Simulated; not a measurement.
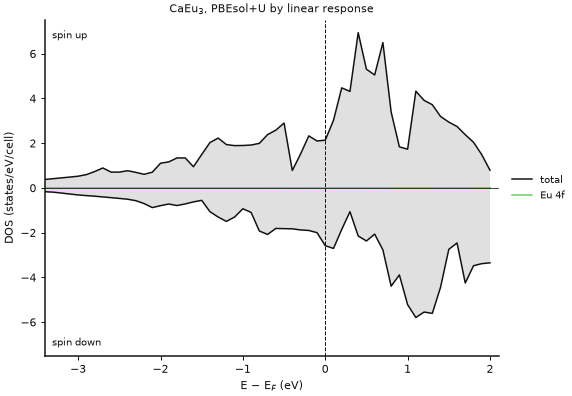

Density of states. Energies are counted from the Fermi level. The partial curves are projected on Löwdin-orthogonalised atomic shells. Spin-down states are drawn negative.

Structure: CaEu$_{3}$, space group Fm-3m (No. 225), 4 atoms in the cell, CaEu3 type.

Method: DFT PBEsol+U by linear response, scalar-relativistic, plane waves, PAW, spin-polarised, 6×6×6 k mesh, 420 eV cutoff, Gaussian smearing of 0.05 eV.

Metal or insulator, and how many states lie at the Fermi level?

It is a metal. The density of states at the Fermi level is about 5 per eV and cell (mean within 0.25 eV), or 1.3 per atom.

How spin-polarised are the states at the Fermi level?

At the Fermi level spin up gives about 2.8 and spin down about 2.2 states per eV, a polarisation (up − down)/(up + down) of about 0.1.

What do the unequal spin channels mean for the moment?

The two spin channels differ: the cell has a net moment of 22.4 μB, with spin up in the majority.

Spin-orbit coupling is left out, which matters for Eu.

Time and hardware: the run behind this (4 atoms in its input) took 73 s on 4 threads of Intel Xeon 6975P-C (Granite Rapids), with a peak memory of 1.7 GiB. The command was `dft run input.yaml --threads 4 --pin off --max-ram 6144MiB --backend cpu --events-out ev --progress --plain --runs-dir out`. The host was shared, and the program was a development build.
